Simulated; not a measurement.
# How the lattice of ZnS takes up heat

ZnS in the cubic space group F4̄3m, with a = 5.297 Å. The phonons behind the curve were computed with LDA from force constants that density-functional perturbation theory gave on 4 × 4 × 4 wavevectors (a plane-wave cutoff of 420 eV and 12 × 12 × 12 k-points), at the computed lattice constants.

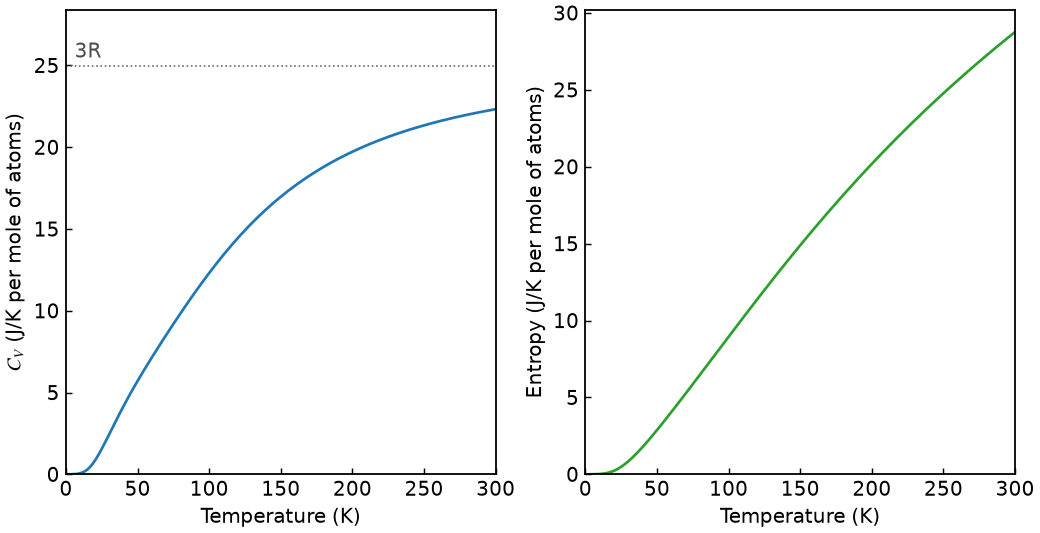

At 300 K the heat capacity is 22.3 J/K per mole of atoms, 90 % of the classical 3R = 24.9. It passes half of the classical value at 101 K. The highest phonon frequency is 352 cm⁻¹, which corresponds to 507 K: far below that temperature the stiffest modes are hardly excited. The vibrational entropy at 300 K is 28.7 J/K per mole of atoms. The calculation is harmonic and at constant volume, so a measured heat capacity at constant pressure lies somewhat higher at high temperature.

Cost of the run (DFPT phonons, LDA, ZnS, 2 atoms, k-mesh 12×12×12, cutoff 420 eV, q-mesh 4×4×4): 2 min of wall time on 8 threads of Arm Neoverse V1, shared host.
